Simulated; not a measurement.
# Na2H6PtO6: relaxation, part 2 of 3

Aim: for Na2H6PtO6, relax the crystal.

DFT PBE+D3(BJ), scalar-relativistic, plane waves, PAW.

## (3) A loose first relaxation

Contents of input.yaml:

```yaml
crystal:
  lattice:
    - [5.831, 0.0, 0.0]
    - [-2.9155, 5.0497941295, 0.0]
    - [0.0, 0.0, 4.755]
  atoms:
    - { symbol: Na, position: [0.3333333333, 0.6666666667, 0.0] }
    - { symbol: Na, position: [0.6666666667, 0.3333333333, 0.0] }
    - { symbol: H, position: [0.346, 0.149, 0.404] }
    - { symbol: H, position: [0.851, 0.197, 0.404] }
    - { symbol: H, position: [0.803, 0.654, 0.404] }
    - { symbol: H, position: [0.654, 0.851, 0.596] }
    - { symbol: H, position: [0.149, 0.803, 0.596] }
    - { symbol: H, position: [0.197, 0.346, 0.596] }
    - { symbol: Pt, position: [0.0, 0.0, 0.0] }
    - { symbol: O, position: [0.296, 0.023, 0.256] }
    - { symbol: O, position: [0.977, 0.273, 0.256] }
    - { symbol: O, position: [0.727, 0.704, 0.256] }
    - { symbol: O, position: [0.704, 0.977, 0.744] }
    - { symbol: O, position: [0.023, 0.727, 0.744] }
    - { symbol: O, position: [0.273, 0.296, 0.744] }
basis:
  ecutwfc: 420
kpoints:
  mp_grid: { grid: [6, 6, 4] }
hamiltonian:
  xc: pbe
  dispersion: d3bj
scf:
  occupations: { method: gaussian, width: 0.1 }
output:
  forces: true
  stress: true
  eigenvalues: true
relax:
  adjacent_minimum: "off"
  f_tol: 0.05
  max_steps: 70
  cell: { stress_tol: 0.5 }
```

Launch:

```sh
$ dft run input.yaml --threads 4 --pin off --max-ram 9216MiB --backend cpu --events-out ev --progress --plain --runs-dir out
```

Standard output:

```text
Warning: RAYON_NUM_THREADS=4 ignored (pool sized by the plan → 4); use --threads N
Engine: dft, aarch64-unknown-linux-gnu
Pseudopotentials: kind: paw
Pseudopotential: Na, paw, valence charge 9, recommended cutoff 420 eV (normal), Na.paw
Pseudopotential: H, paw, valence charge 1, recommended cutoff 420 eV (normal), H.paw
Pseudopotential: Pt, paw, valence charge 18, recommended cutoff 420 eV (normal), Pt.paw
Pseudopotential: O, paw, valence charge 6, recommended cutoff 420 eV (normal), O.paw
Functional definition: PBE
  parameter kappa = 0.804
  parameter beta = 0.06672455060314922
  exchange = pbe_x(kappa = kappa, mu = beta*pi^2/3)
  correlation = pbe_c(beta = beta)
Crystal: 15 atoms, lattice volume = 140.013 Å³
Basis set: ecut = 420 eV, 2739 PW (Γ), exchange–correlation on 80×80×64 points (8 copies of the dense FFT grid, shifted against one another)
Bands: 54, of which v1, the nominal top of the filled ones, is band 39 counted from 1 (38 counted from 0)
Symmetry: 6 space group operations
Space group: P-3 (ITA 147), of the structure as read, at distance tolerance 5.2e-5 Å
k-points: 30 of 144
Non-local potential: Na, projectors of the file, l = 0: 3, l = 1: 2, l = 2: 1
Non-local potential: H, projectors of the file, l = 0: 2, l = 1: 1
Non-local potential: Pt, projectors of the file, l = 0: 3, l = 1: 2, l = 2: 2, l = 3: 1
Non-local potential: O, projectors of the file, l = 0: 2, l = 1: 2, l = 2: 1
PAW form: soft (Blöchl's): semilocal exchange-correlation on the pseudo side does not see the compensation charge
PAW one-centre angular grid: Na, 110 points (default); XC on 64 Gauss nodes
PAW one-centre angular grid: H, 110 points (default); XC on 64 Gauss nodes
PAW one-centre angular grid: Pt, 590 points (default); XC on 64 Gauss nodes
PAW one-centre angular grid: O, 110 points (default); XC on 64 Gauss nodes
Initial density: superposition of atomic densities (neutral atoms: chi_scale 0, normalization atom), corrected by the library's trained network
Initial wavefunctions: pseudopotential atomic-orbital guess
Functional: x = pbe(κ = 0.804, μ = 0.2195149727645171), c = pbe(β = 0.06672455060314922)
SCF iter   1: F=—  HF=-18998.524866 eV  |F-HF|=—  |Δ(HF+E_count)|=         —  Δρ=1.95e-3  dr2=2.74e-3  ethr=1.77e-3  ⟨swp⟩=5.8  Hψ=6422  notcnv=0  defer=26
preconditioner: auto → Resta (q_TF=auto, 2.475 Å⁻¹)  ε∞=2.9  [insulator: Δε(μ)=2.193 eV  Ē_g=18.359 eV  σ=0.100 eV  W_gap=1.00  n_scr=26 (ndim 8)  ℏωp=25.5 eV  f_vac=0.131  D(μ)=0.00/eV (n_scr^D=0)  ε∞_Penn≈2.9]
SCF iter   2: F=—  HF=-18998.523314 eV  |F-HF|=—  |Δ(HF+E_count)|=   1.55e-3  Δρ=9.71e-4  dr2=4.22e-4  ethr=3.52e-6  ⟨swp⟩=3.2  Hψ=3353  notcnv=0  defer=50
SCF iter   3: F=—  HF=-18998.522245 eV  |F-HF|=—  |Δ(HF+E_count)|=   1.07e-3  Δρ=4.54e-4  dr2=1.07e-4  ethr=5.40e-7  ⟨swp⟩=2.0  Hψ=1956  notcnv=0  defer=50
SCF iter   4: F=—  HF=-18998.521829 eV  |F-HF|=—  |Δ(HF+E_count)|=   4.17e-4  Δρ=9.41e-5  dr2=8.81e-6  ethr=1.37e-7  ⟨swp⟩=2.0  Hψ=2156  notcnv=0  defer=50
SCF iter   5: F=—  HF=-18998.521939 eV  |F-HF|=—  |Δ(HF+E_count)|=   1.10e-4  Δρ=3.39e-5  dr2=9.92e-7  ethr=1.13e-8  ⟨swp⟩=2.3  Hψ=2407  notcnv=0  defer=50
SCF iter   6: F=-18998.521940 eV  HF=-18998.521940 eV  |F-HF|=5.55e-8  |Δ(HF+E_count)|=   7.11e-7  Δρ=7.79e-6  dr2=8.84e-8  ethr=1.28e-10  ⟨swp⟩=9.1  Hψ=8996  notcnv=0
SCF 1 converged in 6 iterations: F = -18998.521940 eV  dr2 = 8.84e-8
relax step   1: F+E_penalty+E_count = -18998.52193985 eV  Δ(F+E_penalty+E_count) = +0.000e0 eV  max|allowed force component| = 1.721e0 eV/Å  Δτ_max = 0.0000 Å  P = +0.005 GPa  Ω = 140.013 Å³  (6 SCF iters, dr2 threshold 1.00e-7 eV, accepted)
Crystal: 15 atoms, lattice volume = 139.329 Å³
Initial density: handed on by an earlier stage of this run
Initial wavefunctions: those handed on with the density
iter 1 solved again at ethr=5.68e-4 eV; its pass at ethr=3.10e-3 eV (dr2=4.43e-1 eV) is discarded
SCF iter   1: F=—  HF=-18999.089675 eV  |F-HF|=—  |Δ(HF+E_count)|=         —  Δρ=2.88e-2  dr2=4.46e-1  ethr=5.68e-4  ⟨swp⟩=2.8  Hψ=7888  notcnv=0
preconditioner: auto → Resta (q_TF=auto, 2.477 Å⁻¹)  ε∞=3.0  [insulator: Δε(μ)=2.701 eV  Ē_g=18.289 eV  σ=0.100 eV  W_gap=1.00  n_scr=32 (ndim 8)  ℏωp=25.6 eV  f_vac=0.167  D(μ)=0.00/eV (n_scr^D=0)  ε∞_Penn≈3.0]
SCF iter   2: F=—  HF=-18999.062946 eV  |F-HF|=—  |Δ(HF+E_count)|=   2.67e-2  Δρ=1.48e-2  dr2=1.21e-1  ethr=5.68e-4  ⟨swp⟩=2.5  Hψ=2502  notcnv=0
SCF iter   3: F=—  HF=-18999.067470 eV  |F-HF|=—  |Δ(HF+E_count)|=   4.52e-3  Δρ=6.42e-3  dr2=3.50e-2  ethr=1.55e-4  ⟨swp⟩=2.6  Hψ=2839  notcnv=0
SCF iter   4: F=—  HF=-18999.066680 eV  |F-HF|=—  |Δ(HF+E_count)|=   7.90e-4  Δρ=8.05e-4  dr2=1.28e-3  ethr=4.49e-5  ⟨swp⟩=2.6  Hψ=2868  notcnv=0  defer=2
SCF iter   5: F=—  HF=-18999.067371 eV  |F-HF|=—  |Δ(HF+E_count)|=   6.91e-4  Δρ=2.68e-4  dr2=1.00e-4  ethr=1.64e-6  ⟨swp⟩=2.0  Hψ=1982  notcnv=0  defer=2
SCF iter   6: F=—  HF=-18999.067454 eV  |F-HF|=—  |Δ(HF+E_count)|=   8.26e-5  Δρ=9.63e-5  dr2=1.26e-5  ethr=1.28e-7  ⟨swp⟩=2.0  Hψ=2386  notcnv=0  defer=2
SCF iter   7: F=-18999.067466 eV  HF=-18999.067465 eV  |F-HF|=1.32e-6  |Δ(HF+E_count)|=   1.15e-5  Δρ=2.49e-5  dr2=6.97e-7  ethr=1.92e-9  ⟨swp⟩=8.7  Hψ=9028  notcnv=0
SCF 2 converged in 7 iterations: F = -18999.067466 eV  dr2 = 6.97e-7
relax step   2: F+E_penalty+E_count = -18999.06746632 eV  Δ(F+E_penalty+E_count) = -5.455e-1 eV  max|allowed force component| = 6.063e-1 eV/Å  Δτ_max = 0.1945 Å  P = -0.662 GPa  Ω = 139.329 Å³  energy of the carried Pulay correction = +2.875e-3 eV  (7 SCF iters, dr2 threshold 1.50e-6 eV, accepted)
Crystal: 15 atoms, lattice volume = 135.600 Å³
Basis set: ecut = 420 eV, 2655 PW (Γ), exchange–correlation on 80×80×64 points (8 copies of the dense FFT grid, shifted against one another)
iter 1 solved again at ethr=2.23e-4 eV; its pass at ethr=3.10e-3 eV (dr2=1.74e-1 eV) is discarded
SCF iter   1: F=—  HF=-18999.177998 eV  |F-HF|=—  |Δ(HF+E_count)|=         —  Δρ=2.06e-2  dr2=1.78e-1  ethr=2.23e-4  ⟨swp⟩=2.5  Hψ=7277  notcnv=0
preconditioner: auto → Resta (q_TF=auto, 2.488 Å⁻¹)  ε∞=3.0  [insulator: Δε(μ)=2.500 eV  Ē_g=18.359 eV  σ=0.100 eV  W_gap=1.00  n_scr=32 (ndim 8)  ℏωp=25.9 eV  f_vac=0.100  D(μ)=0.00/eV (n_scr^D=0)  ε∞_Penn≈3.0]
SCF iter   2: F=—  HF=-18999.183102 eV  |F-HF|=—  |Δ(HF+E_count)|=   5.10e-3  Δρ=1.08e-2  dr2=5.45e-2  ethr=2.23e-4  ⟨swp⟩=1.1  Hψ=1624  notcnv=0
SCF iter   3: F=—  HF=-18999.191478 eV  |F-HF|=—  |Δ(HF+E_count)|=   8.38e-3  Δρ=3.06e-3  dr2=1.45e-2  ethr=6.98e-5  ⟨swp⟩=2.6  Hψ=2817  notcnv=0
SCF iter   4: F=—  HF=-18999.189271 eV  |F-HF|=—  |Δ(HF+E_count)|=   2.21e-3  Δρ=7.73e-4  dr2=9.95e-4  ethr=1.86e-5  ⟨swp⟩=2.2  Hψ=2085  notcnv=0
SCF iter   5: F=—  HF=-18999.189608 eV  |F-HF|=—  |Δ(HF+E_count)|=   3.36e-4  Δρ=3.28e-4  dr2=1.44e-4  ethr=1.28e-6  ⟨swp⟩=2.0  Hψ=2194  notcnv=0
SCF iter   6: F=—  HF=-18999.189661 eV  |F-HF|=—  |Δ(HF+E_count)|=   5.36e-5  Δρ=6.25e-5  dr2=5.24e-6  ethr=1.85e-7  ⟨swp⟩=2.0  Hψ=2265  notcnv=0
SCF iter   7: F=-18999.189672 eV  HF=-18999.189671 eV  |F-HF|=7.13e-7  |Δ(HF+E_count)|=   9.68e-6  Δρ=1.83e-5  dr2=4.12e-7  ethr=1.92e-9  ⟨swp⟩=7.8  Hψ=7241  notcnv=0
SCF 3 converged in 7 iterations: F = -18999.189672 eV  dr2 = 4.12e-7
relax step   3: F+E_penalty+E_count = -18999.18967175 eV  Δ(F+E_penalty+E_count) = -1.222e-1 eV  max|allowed force component| = 3.996e-1 eV/Å  Δτ_max = 0.1639 Å  P = -1.439 GPa  Ω = 135.600 Å³  energy of the carried Pulay correction = +1.880e-2 eV  (7 SCF iters, dr2 threshold 1.50e-6 eV, accepted)
[... 11 lines left out ...]
relax step   4: F+E_penalty+E_count = -18999.26641315 eV  Δ(F+E_penalty+E_count) = -7.674e-2 eV  max|allowed force component| = 1.667e-1 eV/Å  Δτ_max = 0.0618 Å  P = +0.159 GPa  Ω = 134.900 Å³  energy of the carried Pulay correction = +2.184e-2 eV  (6 SCF iters, dr2 threshold 1.50e-6 eV, accepted)
[... 10 lines left out ...]
relax step   5: F+E_penalty+E_count = -18999.28327521 eV  Δ(F+E_penalty+E_count) = -1.686e-2 eV  max|allowed force component| = 5.454e-2 eV/Å  Δτ_max = 0.0428 Å  P = +0.254 GPa  Ω = 133.910 Å³  energy of the carried Pulay correction = +2.616e-2 eV  (6 SCF iters, dr2 threshold 1.50e-6 eV, accepted)
[... 10 lines left out ...]
relax step   6: F+E_penalty+E_count = -18999.28492588 eV  Δ(F+E_penalty+E_count) = -1.651e-3 eV  max|allowed force component| = 6.856e-2 eV/Å  Δτ_max = 0.0152 Å  P = -0.173 GPa  Ω = 133.710 Å³  energy of the carried Pulay correction = +2.704e-2 eV  (6 SCF iters, dr2 threshold 1.86e-7 eV, accepted)
[... 10 lines left out ...]
relax step   7: F+E_penalty+E_count = -18999.28519257 eV  Δ(F+E_penalty+E_count) = -2.667e-4 eV  max|allowed force component| = 1.363e-2 eV/Å  Δτ_max = 0.0094 Å  P = -0.040 GPa  Ω = 133.882 Å³  energy of the carried Pulay correction = +2.628e-2 eV  (6 SCF iters, dr2 threshold 2.94e-7 eV, accepted)
Initial wavefunctions: pseudopotential atomic-orbital guess (no wavefunctions were taken with the density)
iter 1 solved again at ethr=1.60e-7 eV; its pass at ethr=3.10e-3 eV (dr2=1.25e-4 eV) is discarded
SCF iter   1: F=—  HF=-18999.269198 eV  |F-HF|=—  |Δ(HF+E_count)|=         —  Δρ=3.61e-4  dr2=2.14e-5  ethr=1.60e-7  ⟨swp⟩=3.9  Hψ=10327  notcnv=0
preconditioner: auto → Resta (q_TF=auto, 2.493 Å⁻¹)  ε∞=3.0  [insulator: Δε(μ)=2.560 eV  Ē_g=18.501 eV  σ=0.100 eV  W_gap=1.00  n_scr=32 (ndim 8)  ℏωp=26.1 eV  f_vac=0.121  D(μ)=0.00/eV (n_scr^D=0)  ε∞_Penn≈3.0]
SCF iter   2: F=—  HF=-18999.269178 eV  |F-HF|=—  |Δ(HF+E_count)|=   2.05e-5  Δρ=1.81e-4  dr2=6.15e-6  ethr=2.75e-8  ⟨swp⟩=2.0  Hψ=2149  notcnv=0
SCF iter   3: F=—  HF=-18999.269192 eV  |F-HF|=—  |Δ(HF+E_count)|=   1.37e-5  Δρ=5.91e-5  dr2=2.28e-6  ethr=7.89e-9  ⟨swp⟩=2.0  Hψ=2251  notcnv=0
SCF iter   4: F=—  HF=-18999.269192 eV  |F-HF|=—  |Δ(HF+E_count)|=   6.36e-7  Δρ=7.86e-6  dr2=2.63e-8  ethr=2.93e-9  ⟨swp⟩=2.3  Hψ=2347  notcnv=0
SCF iter   5: F=-18999.269192 eV  HF=-18999.269192 eV  |F-HF|=2.16e-9  |Δ(HF+E_count)|=   3.30e-8  Δρ=2.23e-6  dr2=2.35e-9  ethr=1.92e-11  ⟨swp⟩=5.3  Hψ=5495  notcnv=0
SCF 8 converged in 5 iterations: F = -18999.269192 eV  dr2 = 2.35e-9
relax step   8: F+E_penalty+E_count = -18999.26919219 eV  Δ(F+E_penalty+E_count) = +1.600e-2 eV  max|allowed force component| = 1.636e-2 eV/Å  Δτ_max = 0.0000 Å  P = -0.238 GPa  Ω = 133.882 Å³  stress off target by 4.16e-1 GPa  SCF on the basis re-selected at this cell (its energy is not comparable with the rows above)  (5 SCF iters)
basis re-selected at this cell: Δ(F+E_penalty+E_count) = +1.600e-2 eV, ΔP = -0.198 GPa vs the last step (what re-selecting the basis moved, of the pressure what is left beyond the Pulay correction that the steps carried, after the strain that the cell walked since its last selection, with what the two solves' SCF thresholds leave and, on support functions, any second-order correction that the steps lacked; it is no measure of the basis error at this ecutwfc). This SCF's stress stands 4.16e-1 GPa from its target on what of the cell is left free (relax.cell.stress_tol is 5.00e-1 GPa) and its largest allowed force component is 1.64e-2 eV/Å (relax.f_tol is 5.00e-2 eV/Å): within both
SCF converged after 5 iterations
Free energy (F): -18999.269192 eV
Harris-Foulkes:  -18999.269192 eV  (|F-HF|=2.16e-9)
Internal energy: -18999.269192 eV  (E = F + TS)
E sigma→0 (E₀):  -18999.269192 eV
Fermi energy:    5.866230 eV
--- Per-component energies (eV) ---
  E_band       = -983.241069
  E_kinetic    = 2012.834304
  E_local      = -8010.408535  (includes V_loc(G=0)·N_el)
  E_nonlocal   = 728.277929
  E_hartree    = 2953.761061
  E_xc         = -835.652913
  E_vxc        = -1036.501711  (∫ρ·V_xc dr)
  E_paw        = -10931.598150  (= ΣΔE_a)
  E_vpaw       = -584.973451  (= ΣTr[D̂ρ^β])
  E_aug_tail   = 0.007846  (compensation charges beyond the density's cutoff)
  E_ewald      = -4914.665742
  E_disp       = -1.824992  (pairwise vdW)
  E_smearing   = -0.000000  (= −TS)
  E_closure    = -0.000000  (closes the sum)
  Σ components = -18999.269192   (vs F -18999.269192, Δ=0.00e0)
--- Forces (eV/Å), atoms counted from 1 ---
  atom   1  Na     0.00000000    -0.00000000     0.00397314
  atom   2  Na    -0.00000000     0.00000000    -0.00397314
  atom   3  H      0.00190508     0.00132934     0.00639655
  atom   4  H     -0.00210378     0.00098518     0.00639655
  atom   5  H      0.00019870    -0.00231451     0.00639655
  atom   6  H     -0.00190508    -0.00132934    -0.00639655
  atom   7  H      0.00210378    -0.00098518    -0.00639655
  atom   8  H     -0.00019870     0.00231451    -0.00639655
  atom   9  Pt     0.00000000    -0.00000000     0.00000000
  atom  10  O     -0.00478036    -0.00230220    -0.01635625
  atom  11  O      0.00438395    -0.00298881    -0.01635625
  atom  12  O      0.00039642     0.00529102    -0.01635625
  atom  13  O      0.00478036     0.00230220     0.01635625
  atom  14  O     -0.00438395     0.00298881     0.01635625
  atom  15  O     -0.00039642    -0.00529102     0.01635625
  max |Σ_I F_I| component: 3.47e-18 eV/Å
--- Stress (GPa, compression-positive) ---
       -0.148976       0.000000      -0.000000
       -0.000000      -0.148976       0.000000
       -0.000000       0.000000      -0.416446
  P = ⅓ Tr σ = -0.2381 GPa (-2.381 kbar)
--- Band table (eV; the first three rows and the last of 30) ---
  k-point 0: bands = ["-94.1052", "-48.2830", "-48.2830", "-48.2692", "-44.7823", "-44.7785", "-16.7553", "-16.7515", "-16.7515", "-16.7265", "-16.7057", "-16.7057", "-14.9559", "-13.9951", "-13.9951", "-13.6954", "-13.6954", "-13.3697", "-2.8610", "-2.0844", "-2.0844", "-1.3751", "-1.3751", "-0.7165", "-0.4962", "-0.3181", "-0.3181", "1.6446", "1.6446", "1.8571", "1.8571", "2.0129", "2.3689", "3.0004", "3.0004", "3.0062", "3.7719", "4.4044", "4.4044", "7.4654", "7.4654", "8.4015", "13.1146", "13.4541", "13.6138", "13.6138", "14.4752", "14.4752", "14.6217", "15.6979", "16.0572", "16.9142", "16.9142", "17.0028"]
  k-point 1: bands = ["-94.1052", "-48.2830", "-48.2830", "-48.2694", "-44.7823", "-44.7785", "-16.7645", "-16.7512", "-16.7512", "-16.7281", "-16.7038", "-16.7038", "-14.7632", "-14.0610", "-14.0610", "-13.6209", "-13.6209", "-13.6120", "-2.4840", "-2.2741", "-2.2741", "-1.4929", "-1.4929", "-0.8014", "-0.1870", "-0.1842", "-0.1842", "1.5315", "1.5315", "1.6595", "1.9451", "2.2599", "2.2599", "2.5321", "3.0647", "3.0647", "4.0422", "4.2852", "4.2852", "7.6320", "7.6320", "9.2638", "12.8187", "13.2822", "13.7968", "13.7968", "14.5387", "14.5387", "14.5993", "15.4983", "16.2514", "16.3962", "16.3962", "17.1908"]
  k-point 2: bands = ["-94.1052", "-48.2829", "-48.2829", "-48.2695", "-44.7823", "-44.7785", "-16.7732", "-16.7508", "-16.7508", "-16.7297", "-16.7020", "-16.7020", "-14.4160", "-14.1096", "-14.1096", "-14.0078", "-13.5634", "-13.5634", "-2.4836", "-2.4836", "-1.9222", "-1.4441", "-1.4441", "-1.0238", "-0.3178", "-0.3178", "0.2317", "1.1572", "1.4752", "2.0508", "2.0508", "2.0933", "2.0933", "2.2998", "3.2307", "3.2307", "4.1236", "4.1236", "4.1580", "7.8047", "7.8047", "10.5707", "11.7679", "13.4738", "14.3443", "14.3443", "14.3880", "14.4111", "14.4111", "15.3447", "15.9640", "15.9640", "16.0850", "16.0850"]
  k-point 29: bands = ["-94.1052", "-48.2830", "-48.2830", "-48.2694", "-44.7804", "-44.7804", "-16.7807", "-16.7515", "-16.7515", "-16.7220", "-16.7220", "-16.6826", "-14.6286", "-14.1730", "-14.1730", "-13.5968", "-13.5968", "-13.5611", "-2.3666", "-2.3666", "-2.3332", "-1.6744", "-1.6744", "-0.7241", "-0.0934", "-0.0934", "0.0049", "1.6102", "1.6102", "1.6996", "1.9595", "2.3653", "2.3653", "2.6033", "2.6033", "2.8953", "4.2964", "4.2964", "4.3232", "7.2821", "7.2821", "11.5154", "11.8144", "11.8144", "13.7222", "13.7222", "14.5367", "14.7018", "15.1592", "15.1592", "15.4357", "16.6604", "16.6805", "16.6805"]
--- Relaxed structure (7 steps of the walk, 7 accepted, 1 SCFs on fresh bases) ---
  F+E_penalty+E_count = -18999.26919219 eV   max|allowed force component| = 1.636e-2 eV/Å   (the final SCF, on the basis selected at the relaxed cell)
  cell:  # Å, volume = 133.8825 Å³
    - [5.84926176172797, -1.6661390976159287e-18, -2.011711333424225e-17]
    - [-2.924630880863985, 5.065609279041342, 1.0058556667121072e-17]
    - [-1.6404883193965007e-17, -4.467805576584169e-33, 4.518465021105406]
  atoms:
    - { symbol: Na, position: [0.33333333333333326, 0.6666666666666666, 0.053182578219566776] }
    - { symbol: Na, position: [0.6666666666666667, 0.3333333333333332, -0.053182578219566776] }
    - { symbol: H, position: [0.3275585606720967, 0.14348123021478928, 0.41294022462116453] }
    - { symbol: H, position: [0.8565187697852107, 0.1840773304573074, 0.41294022462116453] }
    - { symbol: H, position: [0.8159226695426924, 0.672441439327903, 0.41294022462116453] }
    - { symbol: H, position: [0.6724414393279032, 0.8565187697852106, 0.5870597753788352] }
    - { symbol: H, position: [0.14348123021478937, 0.8159226695426927, 0.5870597753788354] }
    - { symbol: H, position: [0.18407733045730745, 0.3275585606720967, 0.5870597753788354] }
    - { symbol: Pt, position: [-6.065575768616944e-19, -1.817812401522484e-19, -4.529859760261904e-19] }
    - { symbol: O, position: [0.29917306632042856, 0.018792595540263322, 0.2507060339285564] }
    - { symbol: O, position: [0.9812074044597365, 0.28038047078016515, 0.2507060339285564] }
    - { symbol: O, position: [0.7196195292198349, 0.7008269336795713, 0.2507060339285564] }
    - { symbol: O, position: [0.7008269336795713, 0.9812074044597365, 0.7492939660714434] }
    - { symbol: O, position: [0.018792595540263194, 0.7196195292198347, 0.7492939660714434] }
    - { symbol: O, position: [0.28038047078016515, 0.29917306632042845, 0.7492939660714434] }
```

Run time: 25 s. Hardware: 4 threads of Arm Neoverse V2, shared host; peak memory 0.59 GiB.

Step by step:

| step | energy from step 1 (eV/cell) | largest force component (eV/Å) | pressure (GPa) | volume (Å³) |
| --- | --- | --- | --- | --- |
| 1 | 0.0000 | 1.7213 | 0.00 | 140.01 |
| 2 | -0.5455 | 0.6063 | -0.66 | 139.33 |
| 3 | -0.6677 | 0.3996 | -1.44 | 135.60 |
| 4 | -0.7445 | 0.1667 | 0.16 | 134.90 |
| 5 | -0.7613 | 0.0545 | 0.25 | 133.91 |
| 6 | -0.7630 | 0.0686 | -0.17 | 133.71 |
| 7 | -0.7633 | 0.0136 | -0.04 | 133.88 |
| 8 | -0.7473 | 0.0164 | -0.24 | 133.88 |

Step 1 is the start. Step 8 repeats the geometry before it on a plane-wave basis chosen anew for that cell, so its energy need not be comparable with the rows above.

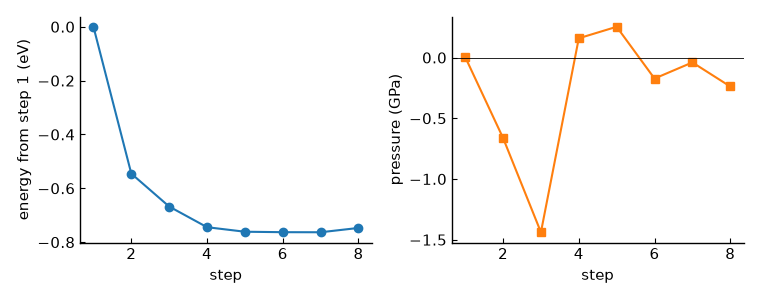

Energy and pressure along the relaxation.

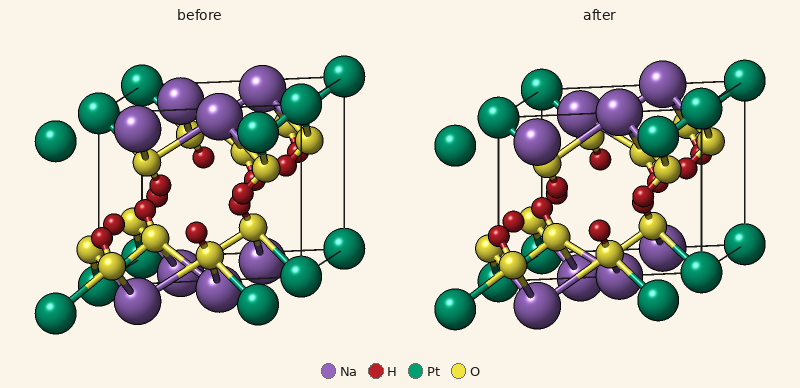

The structure before (left) and after (right) the relaxation, drawn at the same scale.

|  | before | after | change |
| --- | --- | --- | --- |
| a (Å) | 5.831 | 5.849 | +0.3 % |
| b (Å) | 5.831 | 5.849 | +0.3 % |
| c (Å) | 4.755 | 4.518 | -5.0 % |
| volume (Å³/atom) | 9.33 | 8.93 | -4.4 % |
| shortest distance (Å) | 0.952 | 0.988 | +3.8 % |
| space group (0.01 Å) | P-3 | P-3 | same |

The run keeps the 6 symmetry operations of the start, so it could not have lowered the symmetry.

(Continued in part 3 of 3.)
